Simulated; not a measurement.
# V_B in MgB2C2 (Pnnm), charge −1

Aim: the structure, spin and electronic states of V_B in MgB2C2 (Pnnm) with charge −1. The model is a cell of 80 host atoms with 1 B taken out.

Calculated with an electronic-structure code; plane-wave PAW DFT, PBEsol; relaxation and single points of a defect supercell at fixed charge in a uniform background.

## (1) Starting point

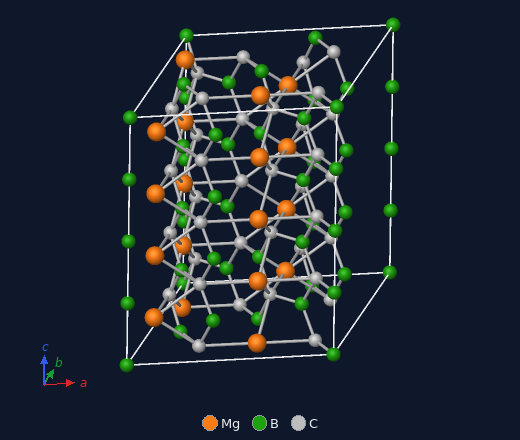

The starting structure, seen slightly off an axis (magnesium orange, boron green, carbon light grey). Bonds to atoms that aren't drawn are left out. Some periodic images of atoms are drawn too.

The cell holds 79 atoms: 16 Mg, 31 B and 32 C. Its edges and angles: a = 8.529 Å, b = 8.529 Å, c = 11.064 Å, α = 90.0°, β = 90.0°, γ = 65.6°. It derives from MgB2C2 (space group Pnnm). Nearest the centre at fractional (0.423, 0.807, 0.500): C58 at 1.57 Å, C34 at 1.59 Å, C53 at 1.59 Å, Mg44 at 2.42 Å, Mg22 at 2.44 Å, Mg42 at 2.44 Å, B48 at 2.71 Å, B28 at 2.71 Å. The cell carries charge −1.

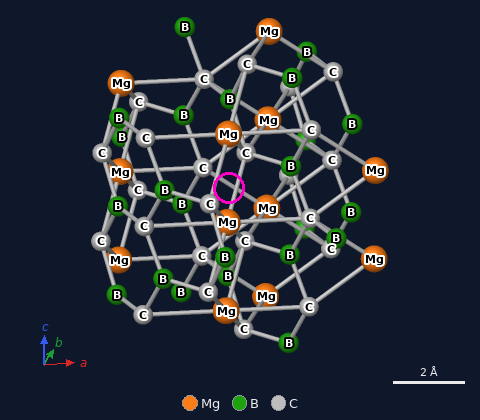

The atoms within 5 Å of the centre. A ring marks the centre wherever it is empty.

As a file:

```xyz
79
Lattice="4.6170 7.1710 0.0000 -4.6170 7.1710 0.0000 0.0000 0.0000 11.0636" Properties=species:S:1:pos:R:3 pbc="T T T"
Mg   -2.3085    3.5855    1.3829
Mg    2.3085    3.5855    1.3829
Mg    0.0000    0.0000    0.0000
Mg    0.0000    7.1710    0.0000
B    -0.5350    5.2320    1.3829
B    -0.5350   12.4030    1.3829
B     0.5350    1.9390    1.3829
B     0.5350    9.1100    1.3829
B    -1.7735    8.8175    0.0000
B     2.8435    8.8175    0.0000
B    -2.8435    5.5245    0.0000
B     1.7735    5.5245    0.0000
C    -0.9958    1.5835    1.3829
C    -0.9958    8.7545    1.3829
C     0.9958    5.5875    1.3829
C     0.9958   12.7585    1.3829
C    -1.3128    5.1690    0.0000
C     3.3043    5.1690    0.0000
C    -3.3043    9.1730    0.0000
C     1.3128    9.1730    0.0000
Mg   -2.3085    3.5855    4.1488
Mg    2.3085    3.5855    4.1488
Mg    0.0000    0.0000    2.7659
Mg    0.0000    7.1710    2.7659
B    -0.5350    5.2320    4.1488
B    -0.5350   12.4030    4.1488
B     0.5350    1.9390    4.1488
B     0.5350    9.1100    4.1488
B    -1.7735    8.8175    2.7659
B     2.8435    8.8175    2.7659
B    -2.8435    5.5245    2.7659
B     1.7735    5.5245    2.7659
C    -0.9958    1.5835    4.1488
C    -0.9958    8.7545    4.1488
C     0.9958    5.5875    4.1488
C     0.9958   12.7585    4.1488
C    -1.3128    5.1690    2.7659
C     3.3043    5.1690    2.7659
C    -3.3043    9.1730    2.7659
C     1.3128    9.1730    2.7659
Mg   -2.3085    3.5855    6.9147
Mg    2.3085    3.5855    6.9147
Mg    0.0000    0.0000    5.5318
Mg    0.0000    7.1710    5.5318
B    -0.5350    5.2320    6.9147
B    -0.5350   12.4030    6.9147
B     0.5350    1.9390    6.9147
B     0.5350    9.1100    6.9147
B     2.8435    8.8175    5.5318
B    -2.8435    5.5245    5.5318
B     1.7735    5.5245    5.5318
C    -0.9958    1.5835    6.9147
C    -0.9958    8.7545    6.9147
C     0.9958    5.5875    6.9147
C     0.9958   12.7585    6.9147
C    -1.3128    5.1690    5.5318
C     3.3043    5.1690    5.5318
C    -3.3043    9.1730    5.5318
C     1.3128    9.1730    5.5318
Mg   -2.3085    3.5855    9.6806
Mg    2.3085    3.5855    9.6806
Mg    0.0000    0.0000    8.2977
Mg    0.0000    7.1710    8.2977
B    -0.5350    5.2320    9.6806
B    -0.5350   12.4030    9.6806
B     0.5350    1.9390    9.6806
B     0.5350    9.1100    9.6806
B    -1.7735    8.8175    8.2977
B     2.8435    8.8175    8.2977
B    -2.8435    5.5245    8.2977
B     1.7735    5.5245    8.2977
C    -0.9958    1.5835    9.6806
C    -0.9958    8.7545    9.6806
C     0.9958    5.5875    9.6806
C     0.9958   12.7585    9.6806
C    -1.3128    5.1690    8.2977
C     3.3043    5.1690    8.2977
C    -3.3043    9.1730    8.2977
C     1.3128    9.1730    8.2977
```

The host's dielectric constants go in as inputs: (10.49, 6.47, 9.37) for the electrons alone, (15.98, 10.31, 13.23) with the ions, computed on the host (DFPT, PBEsol).

The cell's shortest repeat is 8.5 Å.

## (2) Relaxation, PBEsol

Random displacements of about 0.08 Å break the site symmetry at the start, so that the relaxation can reach a distorted minimum if there is one. Forces are taken at the zone centre alone. The cell holds 1 electron more than the neutral one, with a uniform background that keeps it neutral on the whole.

A first try with fixed occupations did not converge (60 cycles in all, 13 s). This run has a Fermi–Dirac width of 0.01 eV.

qm1.relax_smeared/input.yaml reads:

```yaml
crystal:
  lattice:
    - [4.61704896, 7.1710112, 0.0]
    - [-4.61704896, 7.1710112, 0.0]
    - [0.0, 0.0, 2.76589616]
  atoms:
    - { symbol: Mg, position: [0.0, 0.5, 0.5] }
    - { symbol: Mg, position: [0.5, 0.0, 0.5] }
    - { symbol: Mg, position: [0.0, 0.0, 0.0] }
    - { symbol: Mg, position: [0.5, 0.5, 0.0] }
    - { symbol: B, position: [0.30686491, 0.42274145, 0.5] }
    - { symbol: B, position: [0.80686491, 0.92274145, 0.5] }
    - { symbol: B, position: [0.19313509, 0.07725855, 0.5] }
    - { symbol: B, position: [0.69313509, 0.57725855, 0.5] }
    - { symbol: B, position: [0.42274145, 0.80686491, 0.0] }
    - { symbol: B, position: [0.92274145, 0.30686491, 0.0] }
    - { symbol: B, position: [0.07725855, 0.69313509, 0.0] }
    - { symbol: B, position: [0.57725855, 0.19313509, 0.0] }
    - { symbol: C, position: [0.00257364, 0.21824658, 0.5] }
    - { symbol: C, position: [0.50257364, 0.71824658, 0.5] }
    - { symbol: C, position: [0.49742636, 0.28175342, 0.5] }
    - { symbol: C, position: [0.99742636, 0.78175342, 0.5] }
    - { symbol: C, position: [0.21824658, 0.50257364, 0.0] }
    - { symbol: C, position: [0.71824658, 0.00257364, 0.0] }
    - { symbol: C, position: [0.28175342, 0.99742636, 0.0] }
    - { symbol: C, position: [0.78175342, 0.49742636, 0.0] }
  supercell: [1, 1, 4]
  defects: [{ vacancy: 48 }]
total_charge: -1
basis:
  ecutwfc: 420
  xc_grid: 2
hamiltonian:
  xc: pbesol
kpoints:
  mp_grid: { grid: [1, 1, 1] }
scf:
  occupations: { method: fermi_dirac, width: 0.01 }
  max_iter: 60
output:
  forces: true
  charged_corrections:
    epsilon: [10.49, 6.47, 9.37]
    static_epsilon: [15.98, 10.31, 13.23]
relax:
  f_tol: 0.02
  max_steps: 80
  random_displacement: { amplitude: 0.08, seed: 3609 }
checkpoint:
  write: "../qm1.relax_smeared.run"
  compress: false
  write_wavefunctions: true
  write_every: 100000
```

Started as:

```bash
> dft run input.yaml --threads 4 --pin off --max-ram 6594MiB --backend cpu --events-out ev --progress --plain --runs-dir out
```

Numbers of over 12 decimals in the logs are rounded to 6 here.

What it wrote:

```text
[... repeated set-up lines and file paths are left out, and long positions are rounded to six places ...]
Engine: dft, aarch64-unknown-linux-gnu
Pseudopotentials: kind: paw
Pseudopotential: Mg, paw, valence charge 10, recommended cutoff 420 eV (normal), Mg.paw
Pseudopotential: B, paw, valence charge 3, recommended cutoff 420 eV (normal), B.paw
Pseudopotential: C, paw, valence charge 4, recommended cutoff 420 eV (normal), C.paw
Functional definition: PBEsol
  exchange = pbesol_x
  correlation = pbesol_c
Crystal: 79 atoms, lattice volume = 732.606 Å³
Basis set: ecut = 420 eV, 14317 PW (Γ), exchange–correlation on 120×120×150 points (8 copies of the dense FFT grid, shifted against one another)
Bands: 270, of which v1, the nominal top of the filled ones, is band 191 counted from 1 (190 counted from 0)
Symmetry: 1 space group operations
k-points: 1
Non-local potential: Mg, projectors of the file, l = 0: 3, l = 1: 2, l = 2: 1
Non-local potential: B, projectors of the file, l = 0: 2, l = 1: 2, l = 2: 1
Non-local potential: C, projectors of the file, l = 0: 2, l = 1: 2, l = 2: 1
PAW form: soft (Blöchl's): semilocal exchange-correlation on the pseudo side does not see the compensation charge
PAW frozen core: Mg, regenerated for the run's functional, and the local potential with it (the file was generated under x = pbe(κ = 0.804, μ = 0.219515), c = pbe(β = 0.066725))
PAW frozen core: B, regenerated for the run's functional, and the local potential with it (the file was generated under x = pbe(κ = 0.804, μ = 0.219515), c = pbe(β = 0.066725))
PAW frozen core: C, regenerated for the run's functional, and the local potential with it (the file was generated under x = pbe(κ = 0.804, μ = 0.219515), c = pbe(β = 0.066725))
PAW one-centre angular grid: Mg, 110 points (default); XC on 64 Gauss nodes
PAW one-centre angular grid: B, 110 points (default); XC on 64 Gauss nodes
PAW one-centre angular grid: C, 110 points (default); XC on 64 Gauss nodes
Initial density: superposition of atomic densities (neutral atoms scaled as one to the charged cell's electrons: chi_scale 0, normalization atom), corrected by the library's trained network
Initial wavefunctions: pseudopotential atomic-orbital guess
Functional: x = pbesol(κ = 0.804, μ = 0.123457), c = pbesol(β = 0.046)
SCF iter   1: F=—  HF=-43212.696334 eV  |F-HF|=—  |Δ(HF+E_count)|=         —  Δρ=1.40e-2  dr2=2.61e0  ethr=1.77e-3  ⟨swp⟩=7.0  Hψ=1241  notcnv=0  defer=24
preconditioner: auto → Resta (q_TF=auto, 2.448 Å⁻¹)  ε∞=4.3  [insulator: Δε(μ)=0.304 eV  Ē_g=12.055 eV  σ=0.010 eV  W_gap=1.00  n_scr=194 (ndim 8)  ℏωp=21.9 eV  f_vac=0.006  D(μ)=0.00/eV (n_scr^D=0)  ε∞_Penn≈4.3]
SCF iter   2: F=—  HF=-43212.299194 eV  |F-HF|=—  |Δ(HF+E_count)|=   3.97e-1  Δρ=5.99e-3  dr2=4.29e-1  ethr=6.82e-4  ⟨swp⟩=2.0  Hψ=316  notcnv=0  defer=70
SCF iter   3: F=—  HF=-43212.301316 eV  |F-HF|=—  |Δ(HF+E_count)|=   2.12e-3  Δρ=1.38e-2  dr2=2.73e0  ethr=1.12e-4  ⟨swp⟩=2.0  Hψ=297  notcnv=0  defer=74  recentre
SCF iter   4: F=—  HF=-43212.236655 eV  |F-HF|=—  |Δ(HF+E_count)|=   6.47e-2  Δρ=2.09e-3  dr2=4.22e-2  ethr=1.12e-4  ⟨swp⟩=2.0  Hψ=209  notcnv=0  defer=74
SCF iter   5: F=—  HF=-43212.231888 eV  |F-HF|=—  |Δ(HF+E_count)|=   4.77e-3  Δρ=1.48e-3  dr2=3.99e-2  ethr=1.11e-5  ⟨swp⟩=2.0  Hψ=346  notcnv=0  defer=74
SCF iter   6: F=—  HF=-43212.229890 eV  |F-HF|=—  |Δ(HF+E_count)|=   2.00e-3  Δρ=6.50e-4  dr2=6.69e-3  ethr=1.05e-5  ⟨swp⟩=2.0  Hψ=202  notcnv=0  defer=74
SCF iter   7: F=—  HF=-43212.230029 eV  |F-HF|=—  |Δ(HF+E_count)|=   1.39e-4  Δρ=5.31e-4  dr2=4.52e-3  ethr=1.75e-6  ⟨swp⟩=1.0  Hψ=270  notcnv=0  defer=74
SCF iter   8: F=—  HF=-43212.229915 eV  |F-HF|=—  |Δ(HF+E_count)|=   1.14e-4  Δρ=2.39e-4  dr2=9.01e-4  ethr=1.18e-6  ⟨swp⟩=2.0  Hψ=197  notcnv=0  defer=74
SCF iter   9: F=—  HF=-43212.229895 eV  |F-HF|=—  |Δ(HF+E_count)|=   1.94e-5  Δρ=1.44e-4  dr2=3.16e-4  ethr=2.36e-7  ⟨swp⟩=1.0  Hψ=196  notcnv=0  defer=74
SCF iter  10: F=—  HF=-43212.229884 eV  |F-HF|=—  |Δ(HF+E_count)|=   1.10e-5  Δρ=3.46e-5  dr2=1.92e-5  ethr=8.28e-8  ⟨swp⟩=2.0  Hψ=197  notcnv=0  defer=74
SCF iter  11: F=-43212.229883 eV  HF=-43212.229883 eV  |F-HF|=1.92e-7  |Δ(HF+E_count)|=   9.59e-7  Δρ=3.36e-6  dr2=2.27e-7  ethr=2.62e-9  ⟨swp⟩=3.0  Hψ=612  notcnv=0
SCF 1 converged in 11 iterations: F = -43212.229883 eV  dr2 = 2.27e-7
  greatest PAW one-centre occupation: 1.000 electrons in one spin orbital (limit 2), on the Mg atom at site 40 (counted from 0), in its partial waves of l = 0
relax step   1: F+E_penalty+E_count = -43212.22988302 eV  Δ(F+E_penalty+E_count) = +0.000e0 eV  max|allowed force component| = 4.229e0 eV/Å  Δτ_max = 0.0000 Å  (11 SCF iters, dr2 threshold 1.00e-5 eV, accepted)
[... the SCF cycles and remarks between the steps are left out from here to the last step ...]
relax step   2: F+E_penalty+E_count = -43217.08641253 eV  Δ(F+E_penalty+E_count) = -4.857e0 eV  max|allowed force component| = 2.279e0 eV/Å  Δτ_max = 0.1704 Å  (6 SCF iters, dr2 threshold 1.00e-4 eV, accepted)
relax step   3: F+E_penalty+E_count = -43218.74830532 eV  Δ(F+E_penalty+E_count) = -1.662e0 eV  max|allowed force component| = 3.697e-1 eV/Å  Δτ_max = 0.1957 Å  (6 SCF iters, dr2 threshold 1.00e-4 eV, accepted)
relax step   4: F+E_penalty+E_count = -43218.59721838 eV  Δ(F+E_penalty+E_count) = +1.511e-1 eV  max|allowed force component| = 8.815e-1 eV/Å  Δτ_max = 0.2000 Å  (6 SCF iters, dr2 threshold 8.54e-6 eV, rejected (line search))
relax step   5: F+E_penalty+E_count = -43218.89521243 eV  Δ(F+E_penalty+E_count) = -1.469e-1 eV  max|allowed force component| = 1.257e-1 eV/Å  Δτ_max = 0.0993 Å  (7 SCF iters, accepted)
relax step   6: F+E_penalty+E_count = -43218.89885168 eV  Δ(F+E_penalty+E_count) = -3.639e-3 eV  max|allowed force component| = 2.393e-1 eV/Å  Δτ_max = 0.1000 Å  (6 SCF iters, dr2 threshold 9.88e-7 eV, accepted)
relax step   7: F+E_penalty+E_count = -43218.90743056 eV  Δ(F+E_penalty+E_count) = -8.579e-3 eV  max|allowed force component| = 5.442e-2 eV/Å  Δτ_max = 0.0320 Å  (6 SCF iters, dr2 threshold 6.62e-6 eV, accepted)
SCF iter   1: F=—  HF=-43218.908031 eV  |F-HF|=—  |Δ(HF+E_count)|=         —  Δρ=3.35e-4  dr2=7.21e-4  ethr=2.21e-6  ⟨swp⟩=4.0  Hψ=572  notcnv=0  defer=74
SCF iter   2: F=—  HF=-43218.907867 eV  |F-HF|=—  |Δ(HF+E_count)|=   1.64e-4  Δρ=1.66e-4  dr2=1.47e-4  ethr=1.89e-7  ⟨swp⟩=1.0  Hψ=311  notcnv=0  defer=74
SCF iter   3: F=—  HF=-43218.907853 eV  |F-HF|=—  |Δ(HF+E_count)|=   1.40e-5  Δρ=1.82e-5  dr2=2.07e-6  ethr=3.85e-8  ⟨swp⟩=2.0  Hψ=319  notcnv=0  defer=74
SCF iter   4: F=—  HF=-43218.907983 eV  |F-HF|=—  |Δ(HF+E_count)|=   1.30e-4  Δρ=3.38e-6  dr2=1.21e-7  ethr=5.43e-10  ⟨swp⟩=2.0  Hψ=342  notcnv=0  defer=74
iter 5 did not close the SCF: its close was put off for the readings that it lacked (scf_convergence_deferred on its scf_iter line)
SCF iter   5: F=-43218.907983 eV  HF=-43218.907983 eV  |F-HF|=7.86e-10  |Δ(HF+E_count)|=   1.44e-8  Δρ=8.27e-7  dr2=8.47e-9  ethr=3.18e-11  ⟨swp⟩=2.0  Hψ=282  notcnv=0  defer=74
SCF iter   6: F=-43218.907983 eV  HF=-43218.907983 eV  |F-HF|=7.28e-11  |Δ(HF+E_count)|=   2.71e-9  Δρ=1.86e-7  dr2=3.41e-10  ethr=2.22e-12  ⟨swp⟩=2.0  Hψ=631  notcnv=0
SCF 8 converged in 6 iterations: F = -43218.907983 eV  dr2 = 3.41e-10
relax step   8: F+E_penalty+E_count = -43218.90798293 eV  Δ(F+E_penalty+E_count) = -5.524e-4 eV  max|allowed force component| = 1.674e-2 eV/Å  Δτ_max = 0.0040 Å  (6 SCF iters, accepted)
NSCF: frozen V_eff on 1 k-points
the band table was solved once a step of the walk had ended and its energy, with any forces and stress, was formed, with the checks that follow a solve (1173 applications of the Hamiltonian). They found nothing against the state; [...]
SCF converged after 6 iterations
Free energy (F): -43218.907983 eV
Harris-Foulkes:  -43218.907983 eV  (|F-HF|=7.28e-11)
Internal energy: -43218.907983 eV  (E = F + TS)
E sigma→0 (E₀):  -43218.907983 eV
Fermi energy:    8.561794 eV
--- Per-component energies (eV) ---
  E_band       = -4907.481300
  E_kinetic    = 5651.948367
  E_local      = -30216.005831  (includes V_loc(G=0)·N_el)
  E_nonlocal   = 2761.949488
  E_hartree    = 10658.497451
  E_xc         = -3010.775546
  E_vxc        = -3719.460310  (∫ρ·V_xc dr)
  E_paw        = -9877.097132  (= ΣΔE_a)
  E_vpaw       = -702.908367  (= ΣTr[D̂ρ^β])
  E_aug_tail   = 0.000129  (compensation charges beyond the density's cutoff)
  E_ewald      = -19189.497960
  E_core_change = 2.073051  (= ΣΔE_core)
  E_smearing   = -0.000000  (= −TS)
  E_closure    = -0.000000  (closes the sum)
  E_deformation_potential = -16.415955  (in the stress; not in F)
  Σ components = -43218.907983   (vs F -43218.907983, Δ=0.00e0)
--- Forces (eV/Å), atoms counted from 1 ---
  atom   1  Mg     0.00206895    -0.00008418     0.00079699
  atom   2  Mg    -0.00085135     0.00118536     0.00196865
  [... 19 atoms left out ...]
  atom  22  Mg     0.00193473    -0.00048301    -0.00093100
  [... 4 atoms left out ...]
  atom  27  B     -0.00043832     0.00101563     0.00291624
  atom  28  B     -0.00056890    -0.00653545     0.00923497
  [... 5 atoms left out ...]
  atom  34  C      0.00380834     0.00054445    -0.00074763
  [... 7 atoms left out ...]
  atom  42  Mg     0.00118792    -0.00027906     0.00310711
  [... 1 atom left out ...]
  atom  44  Mg    -0.00646397     0.00296486    -0.00084124
  [... 2 atoms left out ...]
  atom  47  B      0.00039847     0.00309138     0.00265737
  atom  48  B     -0.00094242    -0.00362206    -0.00937258
  [... 4 atoms left out ...]
  atom  53  C      0.00601825     0.00058683    -0.00041171
  [... 4 atoms left out ...]
  atom  58  C      0.00015475     0.00216761    -0.00050541
  [... 21 atoms left out ...]
  max |Σ_I F_I| component: 1.76e-5 eV/Å
--- Charged-cell corrections in eV (Makov–Payne, q = -1.000 e, ε = [15.980, 10.310, 13.230]) ---
  F (periodic)     = -43218.907983  (uncorrected; the corrections below are reported, never added to it)
  E_corr1          = +0.170678  (monopole, q²α_M/2ε̄L, of the cell on which ε is isotropic)
  F Makov-Payne    = -43218.737305  (F + E_corr1; no measured alignment; for a localised charge, not one spread in a band: unchecked)
  no potential alignment in this run, which stands beside a crystal: run the host's input off dft write-host-input, and read the two finished runs by dft place-levels (neither reads a slab, a wire or a sheet, whose cell leaves a vacuum)
--- Band table (eV) ---
  k-point 0: bands = ["-67.0547", "-66.9843", "-66.9808", "-66.9807", [... 262 left out ...] "17.1828", "17.2356", "17.2582", "17.4622"]
--- Relaxed structure (8 steps of the walk, 7 accepted, 0 SCFs on fresh bases) ---
  F+E_penalty+E_count = -43218.90798293 eV   max|allowed force component| = 1.674e-2 eV/Å
  atoms:
    - { symbol: Mg, position: [4.9514703570369134e-5, 0.499850, 0.125993] }
    - { symbol: Mg, position: [0.498808, 0.001214, 0.127732] }
    [... 19 atoms left out ...]
    - { symbol: Mg, position: [0.502236, -0.015724, 0.382620] }
    [... 4 atoms left out ...]
    - { symbol: B, position: [0.192423, 0.094774, 0.378268] }
    - { symbol: B, position: [0.691821, 0.583452, 0.376287] }
    [... 5 atoms left out ...]
    - { symbol: C, position: [0.506782, 0.708547, 0.364571] }
    [... 7 atoms left out ...]
    - { symbol: Mg, position: [0.502269, -0.015770, 0.618940] }
    [... 1 atom left out ...]
    - { symbol: Mg, position: [0.473581, 0.533310, 0.500809] }
    [... 2 atoms left out ...]
    - { symbol: B, position: [0.192419, 0.094770, 0.623299] }
    - { symbol: B, position: [0.691812, 0.583423, 0.625315] }
    [... 4 atoms left out ...]
    - { symbol: C, position: [0.506784, 0.708566, 0.637034] }
    [... 4 atoms left out ...]
    - { symbol: C, position: [0.284422, 1.052490, 0.500791] }
    [... 21 atoms left out ...]
```

The job ended after 31 s (4 threads of Arm Neoverse V2, shared host; peak memory 0.92 GiB; 1.9 min of CPU time).

Relaxation path:

```tsv
step	energy less that of the first step (eV)	largest force component (eV/Å)
1	0.0000	4.2294
2	-4.8565	2.2790
3	-6.5184	0.3697
4	-6.3673	0.8815
5	-6.6653	0.1257
6	-6.6690	0.2393
7	-6.6775	0.0544
8	-6.6781	0.0167
```

Relaxation step 4 was tried and not accepted.

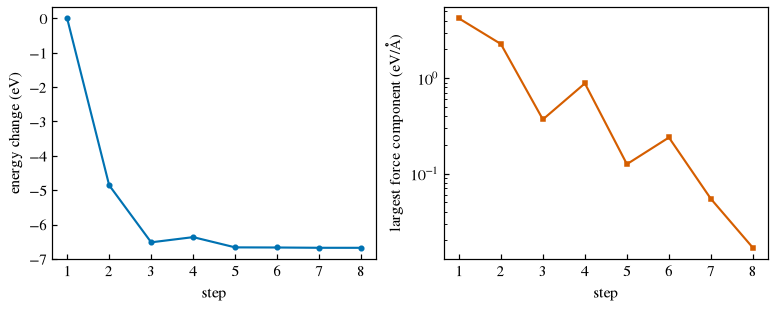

Energy and largest force along the relaxation.

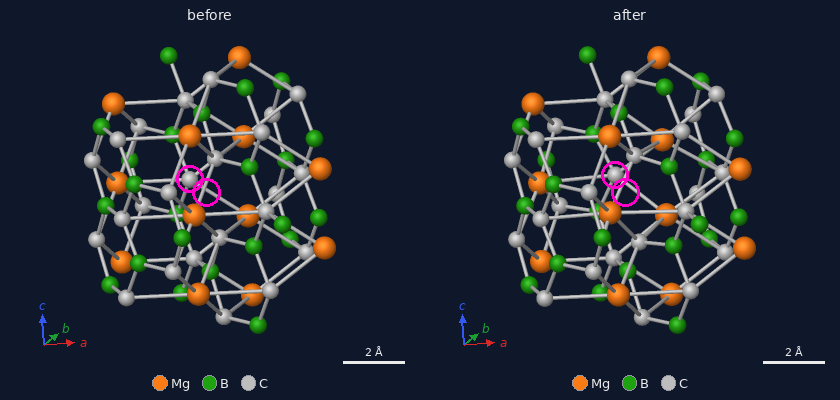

Before and after: the atoms that start within 5 Å of the centre. C58, which moves most, is ringed if it is among them. A ring with no atom in it marks the empty centre.

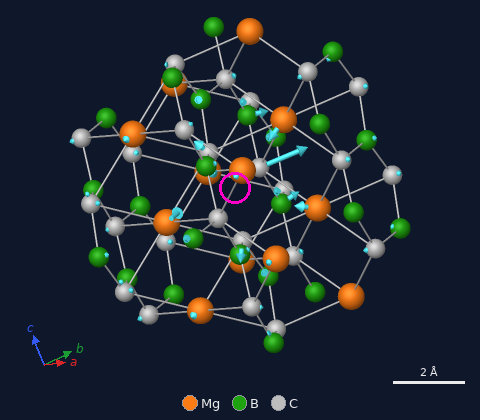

Displacements in the relaxation from the typed sites near the centre, exaggerated, the mean shift taken out; the longest in the cell stands for 0.47 Å. A ring marks the centre wherever it is empty.

The atoms that moved most (Å, from the sites as typed, ahead of the random displacement, the mean shift of all atoms taken out):

```tsv
atom	dx	dy	dz	length
C58	-0.231	0.411	0.000	0.472
Mg44	-0.265	0.047	0.000	0.269
Mg42	0.094	-0.100	-0.076	0.156
Mg22	0.093	-0.100	0.075	0.156
C34	0.075	-0.042	-0.124	0.151
C53	0.075	-0.042	0.124	0.151
B47	-0.074	0.118	-0.028	0.142
B27	-0.074	0.118	0.027	0.142
```

The largest force component ends at 0.0167 eV/Å, within the tolerance of 0.02 eV/Å. The energy fell by 6.68 eV, counted from the randomly displaced start.

Neighbours of the ideal centre at the end:

```tsv
atom	distance (Å)
C34	1.722
C53	1.737
C58	1.933
Mg44	2.190
Mg22	2.299
Mg42	2.309
B28	2.674
B48	2.683
```

(Continued in part 2 of 2.)

[Logs are printed without paths, hosts, clocks, repeated set-up lines and the standing remarks that a program may print on its own settings, such as how far it seeks lower states.]

[Hosts, paths, dates, database ids (printed as entryN), source tags and the programs' standing remarks are cut or masked in the printed files.]

[A defect's name tells the site on which it was built; relaxed atoms can leave that site.]

[For some hosts the program warned that the k-mesh of the response run may be too coarse for force constants and the static dielectric constant; such warnings are not shown here.]
